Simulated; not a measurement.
**Run report: CCl2I (charge +1), geometry relaxation**

CCl2I, charge +1, computed with RKS PBE0-D4/def2-TZVP.

Figures and captions count atoms from 1; the log counts them from 0 in places.

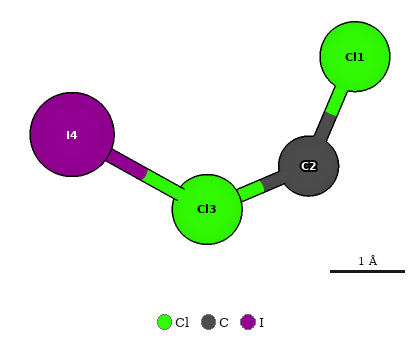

The structure as given in the input (ball-and-stick view, seen at a tilt; atoms are numbered from 1 in the order of the input). Bond lengths as drawn: Cl–I 2.60 Å and C–Cl 1.62 to 1.66 Å.

Key numbers

```csv
quantity,value
outcome,converged
total energy,−34163.0899 eV
mean-field energy,−34162.9678 eV
dispersion energy,−0.1222 eV
SCF solution under orbital rotations,stable
largest force (length of the vector) at the end,0.001 eV/Å
hardware,"2 threads of AMD EPYC, 11 GiB of memory available, shared host"
wall time,42 s (CPU time 79 s)
peak memory,0.4 GiB
```

Input
```yaml
crystal:
  periodic: [false, false, false]
  atoms:
    - {symbol: Cl, position_ang: [1.018628, 0.488611, 1.325122]}
    - {symbol: C, position_ang: [0.040670, -0.012224, 0.136957]}
    - {symbol: Cl, position_ang: [0.047821, -1.452143, -0.685973]}
    - {symbol: I, position_ang: [1.509924, -3.601083, -0.578833]}
basis:
  gaussian: {orbitals: def2-TZVP}
total_charge: 1
hamiltonian: {xc: pbe0, dispersion: d4}
relax: {f_tol: 0.005, max_steps: 200}
```

Command:
```bash
dft run in.yaml --threads 2 --pin off --events-out ev --progress --plain --max-ram 4352MiB
```

Log
```
Functional definition: PBE0
  name "PBE0"
  cite "Adamo & Barone, J. Chem. Phys. 110, 6158 (1999) doi:10.1063/1.478522"
  cite "Perdew, Burke & Ernzerhof, Phys. Rev. Lett. 77, 3865 (1996) doi:10.1103/PhysRevLett.77.3865"
  parent pbe
  parameter a = 0.25
  parameter kappa = 0.804
  parameter beta = 0.06672455060314922
  exchange = (1 - a)*pbe_x(kappa = kappa, mu = beta*pi^2/3) + a*exact_x
  correlation = pbe_c(beta = beta)
1134 factors; their error is unknown
mean field evaluation 1: about -34157.7037 eV, gradient 4.2e1 eV
mean field evaluation 2: about -34127.2398 eV, gradient 9.5e1 eV
mean field evaluation 4: about -34162.3597 eV, gradient 8.0e0 eV
mean field evaluation 8: about -34162.4954 eV, gradient 5.9e-2 eV
mean field evaluation 16: about -34162.8558 eV, gradient 4.3e-4 eV
mean field -34162.85576253 eV, -1255.4617928577 hartree, gradient 5.0e-5 eV, S^2 0.000000; 0 other end points of the search recorded, 0 dependent functions left out
the calculation of the forces begins
reference -34162.85578790 eV, -1255.4617937900 hartree; 32, 32 occupied and 123, 123 virtual orbitals, 1134 factors
relax step   1: F+E_penalty+E_count = -34162.96664773 eV  Δ(F+E_penalty+E_count) = +0.000e0 eV  max|allowed force component| = 7.244e-1 eV/Å  Δτ_max = 0.0000 Å  (32 SCF iters, accepted)
these checks for a lower state are left out or cut short: starts, cluster_reference, orbital_swaps, neighbouring_geometries, increment
1134 factors; their error is unknown
mean field -34162.94287258 eV, -1255.4649940928 hartree, gradient 5.4e-5 eV, S^2 0.000000; 0 other end points of the search recorded, 0 dependent functions left out
the calculation of the forces begins
reference -34162.94289772 eV, -1255.4649950167 hartree; 32, 32 occupied and 123, 123 virtual orbitals, 1134 factors
relax step   2: F+E_penalty+E_count = -34163.05979198 eV  Δ(F+E_penalty+E_count) = -9.314e-2 eV  max|allowed force component| = 3.492e-1 eV/Å  Δτ_max = 0.1740 Å  (37 SCF iters, accepted)
these checks for a lower state are left out or cut short: starts, cluster_reference, orbital_swaps, neighbouring_geometries, increment
1134 factors; their error is unknown
mean field evaluation 32: about -34162.9574 eV, gradient 2.0e-5 eV
mean field -34162.95744510 eV, -1255.4655296233 hartree, gradient 2.0e-5 eV, S^2 0.000000; 0 other end points of the search recorded, 0 dependent functions left out
the calculation of the forces begins
reference -34162.95747018 eV, -1255.4655305447 hartree; 32, 32 occupied and 123, 123 virtual orbitals, 1134 factors
relax step   3: F+E_penalty+E_count = -34163.07717793 eV  Δ(F+E_penalty+E_count) = -1.739e-2 eV  max|allowed force component| = 2.913e-1 eV/Å  Δτ_max = 0.0735 Å  (36 SCF iters, accepted)
these checks for a lower state are left out or cut short: starts, cluster_reference, orbital_swaps, neighbouring_geometries, increment
1134 factors; their error is unknown
mean field -34162.96372665 eV, -1255.4657604659 hartree, gradient 1.9e-5 eV, S^2 0.000000; 0 other end points of the search recorded, 0 dependent functions left out
the calculation of the forces begins
reference -34162.96375169 eV, -1255.4657613859 hartree; 32, 32 occupied and 123, 123 virtual orbitals, 1134 factors
relax step   4: F+E_penalty+E_count = -34163.08453892 eV  Δ(F+E_penalty+E_count) = -7.361e-3 eV  max|allowed force component| = 2.179e-1 eV/Å  Δτ_max = 0.0427 Å  (37 SCF iters, accepted)
these checks for a lower state are left out or cut short: starts, cluster_reference, orbital_swaps, neighbouring_geometries, increment
1134 factors; their error is unknown
mean field -34162.95233850 eV, -1255.4653419592 hartree, gradient 3.1e-5 eV, S^2 0.000000; 0 other end points of the search recorded, 0 dependent functions left out
the calculation of the forces begins
reference -34162.95236357 eV, -1255.4653428803 hartree; 32, 32 occupied and 123, 123 virtual orbitals, 1134 factors
relax step   5: F+E_penalty+E_count = -34163.07472000 eV  Δ(F+E_penalty+E_count) = +9.819e-3 eV  max|allowed force component| = 3.255e-1 eV/Å  Δτ_max = 0.0664 Å  (37 SCF iters, rejected (line search))
these checks for a lower state are left out or cut short: starts, cluster_reference, orbital_swaps, neighbouring_geometries, increment
1134 factors; their error is unknown
mean field -34162.96629824 eV, -1255.4658549700 hartree, gradient 1.7e-5 eV, S^2 0.000000; 0 other end points of the search recorded, 0 dependent functions left out
the calculation of the forces begins
reference -34162.96632328 eV, -1255.4658558904 hartree; 32, 32 occupied and 123, 123 virtual orbitals, 1134 factors
relax step   6: F+E_penalty+E_count = -34163.08793670 eV  Δ(F+E_penalty+E_count) = -3.398e-3 eV  max|allowed force component| = 1.543e-1 eV/Å  Δτ_max = 0.0332 Å  (37 SCF iters, accepted)
these checks for a lower state are left out or cut short: starts, cluster_reference, orbital_swaps, neighbouring_geometries, increment
1134 factors; their error is unknown
mean field -34162.96772661 eV, -1255.4659074616 hartree, gradient 1.4e-5 eV, S^2 0.000000; 0 other end points of the search recorded, 0 dependent functions left out
the calculation of the forces begins
reference -34162.96775170 eV, -1255.4659083837 hartree; 32, 32 occupied and 123, 123 virtual orbitals, 1134 factors
relax step   7: F+E_penalty+E_count = -34163.08988516 eV  Δ(F+E_penalty+E_count) = -1.948e-3 eV  max|allowed force component| = 2.288e-2 eV/Å  Δτ_max = 0.0226 Å  (37 SCF iters, accepted)
these checks for a lower state are left out or cut short: starts, cluster_reference, orbital_swaps, neighbouring_geometries, increment
1134 factors; their error is unknown
mean field evaluation 64: about -34162.9674 eV, gradient 7.4e-1 eV
mean field -34162.96773631 eV, -1255.4659078182 hartree, gradient 1.1e-5 eV, S^2 0.000000; 0 other end points of the search recorded, 0 dependent functions left out
the calculation of the forces begins
reference -34162.96776140 eV, -1255.4659087402 hartree; 32, 32 occupied and 123, 123 virtual orbitals, 1134 factors
relax step   8: F+E_penalty+E_count = -34163.08992041 eV  Δ(F+E_penalty+E_count) = -3.525e-5 eV  max|allowed force component| = 8.949e-3 eV/Å  Δτ_max = 0.0025 Å  (38 SCF iters, accepted)
these checks for a lower state are left out or cut short: starts, cluster_reference, orbital_swaps, neighbouring_geometries, increment
1134 factors; their error is unknown
mean field -34162.96773415 eV, -1255.4659077387 hartree, gradient 1.1e-5 eV, S^2 0.000000; 0 other end points of the search recorded, 0 dependent functions left out
the calculation of the forces begins
reference -34162.96775924 eV, -1255.4659086608 hartree; 32, 32 occupied and 123, 123 virtual orbitals, 1134 factors
relax step   9: F+E_penalty+E_count = -34163.08992391 eV  Δ(F+E_penalty+E_count) = -3.504e-6 eV  max|allowed force component| = 9.920e-4 eV/Å  Δτ_max = 0.0004 Å  (38 SCF iters, accepted)
1134 factors; their error is unknown
mean field evaluation 96: about -34162.9677 eV, gradient 8.7e-4 eV
```

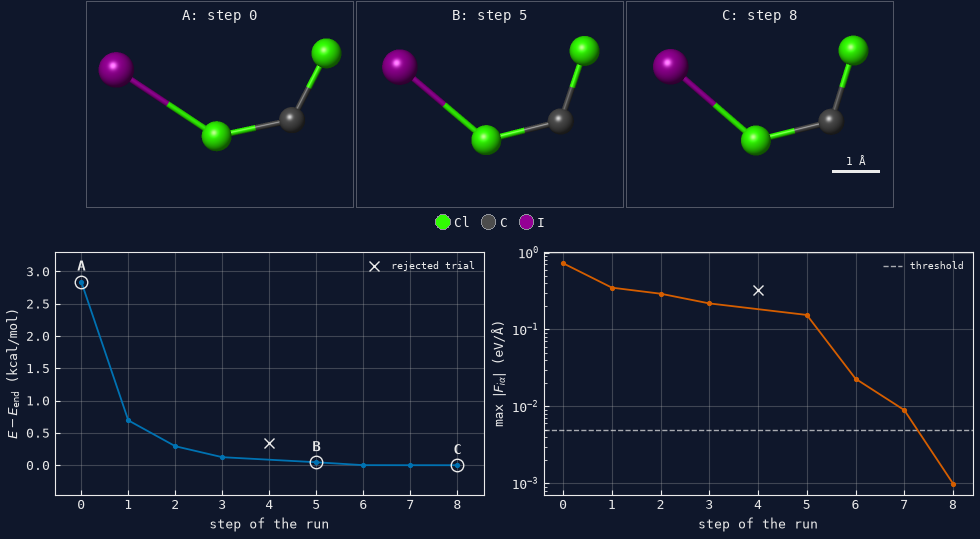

Frames of the relaxation (ball-and-stick view, seen on its broad side) above the curves, on which the letters mark them (the first geometry is step 0 here and step 1 in the log).

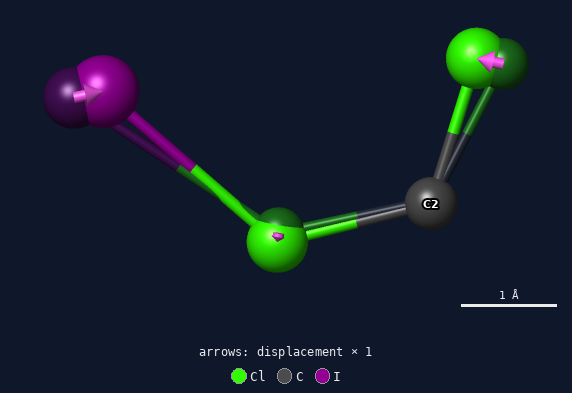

Start (faint) and end (solid) with the displacements as pink arrows, at true length (ball-and-stick view, seen on its broad side). The two geometries are laid on each other by the best rigid fit. The energy falls by 2.84 kcal/mol in 8 geometry steps. Largest force component: 0.72 eV/Å at the start, 0.00099 eV/Å at the end. The line search rejected the trial step at point 4 (counted from 0) and went back. I4 moves most after the best rigid fit: 0.32 Å. Largest moves by element: I 0.32 Å, Cl 0.29 Å, C 0.04 Å. Distances before and after: Cl3–I4 2.601 → 2.439 Å, C2–Cl3 1.659 → 1.670 Å, Cl1–C2 1.618 → 1.608 Å. Among the angles that change: C2–Cl3–I4 134.4° → 125.1°, Cl1–C2–Cl3 129.1° → 121.0°. (Atoms are counted from 1 in the order of the input.)

```
mean field -34162.96773415 eV, -1255.4659077387 hartree, gradient 1.1e-5 eV, S^2 0.000000; 1 other end points of the search recorded, 0 dependent functions left out
the calculation of the forces begins
reference -34162.96775924 eV, -1255.4659086608 hartree; 32, 32 occupied and 123, 123 virtual orbitals, 1134 factors
Total energy: -34163.08994901 eV, -1255.4703990519 hartree
Atom 0 at     1.111260     0.226632     1.259586 Å, force     0.000853     0.000395     0.000992 eV/Å
Atom 1 at     0.016311    -0.022749     0.108093 Å, force    -0.000838    -0.000415    -0.000968 eV/Å
Atom 2 at    -0.019835    -1.455017    -0.750169 Å, force    -0.000093     0.000245     0.000019 eV/Å
Atom 3 at     1.509307    -3.325705    -0.420236 Å, force     0.000078    -0.000224    -0.000043 eV/Å
Dipole moment:    -0.113873     0.583219     0.231131 e Å
```

Trajectory as extended XYZ (Å, eV, eV/Å), 9 frames, from step=1 to step=9
```
4
Properties=species:S:1:pos:R:3:forces:R:3 step=1 energy=-34162.96665
Cl    1.0186    0.4886    1.3251   -0.3534  -0.4426  -0.5800
C     0.0407   -0.0122    0.1370    0.2834  -0.0577   0.2274
Cl    0.0478   -1.4521   -0.6860    0.4923  -0.2241   0.3239
I     1.5099   -3.6011   -0.5788   -0.4223   0.7244   0.0287
4
Properties=species:S:1:pos:R:3:forces:R:3 step=2 energy=-34163.05979
Cl    1.0622    0.3756    1.3002   -0.1619  -0.3473  -0.3492
C     0.0459   -0.0449    0.1229   -0.0316   0.1657   0.0670
Cl    0.0119   -1.4617   -0.7244    0.3245  -0.0049   0.2952
I     1.4970   -3.4458   -0.5013   -0.1311   0.1865  -0.0129
4
Properties=species:S:1:pos:R:3:forces:R:3 step=3 energy=-34163.07718
Cl    1.0781    0.3178    1.2811    0.0123  -0.1551  -0.0759
C     0.0392   -0.0507    0.1142   -0.1026   0.2913   0.0688
Cl    0.0122   -1.4645   -0.7265   -0.0454   0.0166  -0.0282
I     1.4876   -3.3794   -0.4714    0.1357  -0.1529   0.0352
4
Properties=species:S:1:pos:R:3:forces:R:3 step=4 energy=-34163.08454
Cl    1.0904    0.2779    1.2722    0.0547  -0.0672  -0.0027
C     0.0339   -0.0419    0.1084   -0.1146   0.2179   0.0500
Cl   -0.0077   -1.4550   -0.7343    0.0221  -0.1014  -0.0638
I     1.5004   -3.3579   -0.4491    0.0378  -0.0493   0.0165
4
Properties=species:S:1:pos:R:3:forces:R:3 step=5 energy=-34163.07472 accepted=F
Cl    1.1249    0.2300    1.2417   -0.0738  -0.0283   0.1061
C    -0.0099   -0.0497    0.1376    0.1677   0.2515  -0.0832
Cl   -0.0039   -1.4262   -0.7761   -0.0873  -0.3255   0.0556
I     1.5059   -3.3310   -0.4059   -0.0066   0.1023  -0.0784
4
Properties=species:S:1:pos:R:3:forces:R:3 step=6 energy=-34163.08794
Cl    1.1022    0.2482    1.2632    0.0370  -0.0088   0.0311
C     0.0232   -0.0348    0.1085   -0.0409   0.1543   0.0469
Cl   -0.0150   -1.4491   -0.7428    0.0015  -0.1483  -0.0803
I     1.5066   -3.3411   -0.4316    0.0024   0.0028   0.0024
4
Properties=species:S:1:pos:R:3:forces:R:3 step=7 energy=-34163.08989
Cl    1.1103    0.2274    1.2593    0.0168   0.0135   0.0229
C     0.0161   -0.0223    0.1080   -0.0043  -0.0041  -0.0055
Cl   -0.0183   -1.4551   -0.7487   -0.0182  -0.0071  -0.0215
I     1.5089   -3.3269   -0.4214    0.0057  -0.0023   0.0041
4
Properties=species:S:1:pos:R:3:forces:R:3 step=8 energy=-34163.08992
Cl    1.1114    0.2270    1.2598   -0.0070  -0.0046  -0.0089
C     0.0164   -0.0231    0.1081    0.0036   0.0044   0.0054
Cl   -0.0200   -1.4550   -0.7504    0.0037   0.0010   0.0043
I     1.5093   -3.3257   -0.4202   -0.0002  -0.0008  -0.0008
4
Properties=species:S:1:pos:R:3:forces:R:3 step=9 energy=-34163.08992
Cl    1.1113    0.2266    1.2596    0.0009   0.0004   0.0010
C     0.0163   -0.0227    0.1081   -0.0008  -0.0004  -0.0010
Cl   -0.0198   -1.4550   -0.7502   -0.0001   0.0002   0.0000
I     1.5093   -3.3257   -0.4202    0.0001  -0.0002   0.0000
```

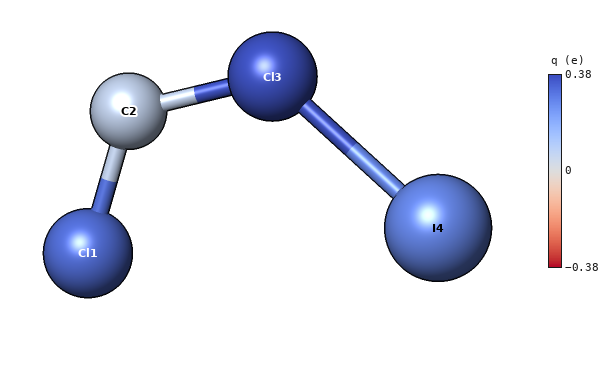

Mulliken charges, as the colour of each atom (ball-and-stick view, seen at a tilt; atoms are numbered from 1 in the order of the input). By element: Cl +0.31 to +0.36, C +0.06 and I +0.27 e.
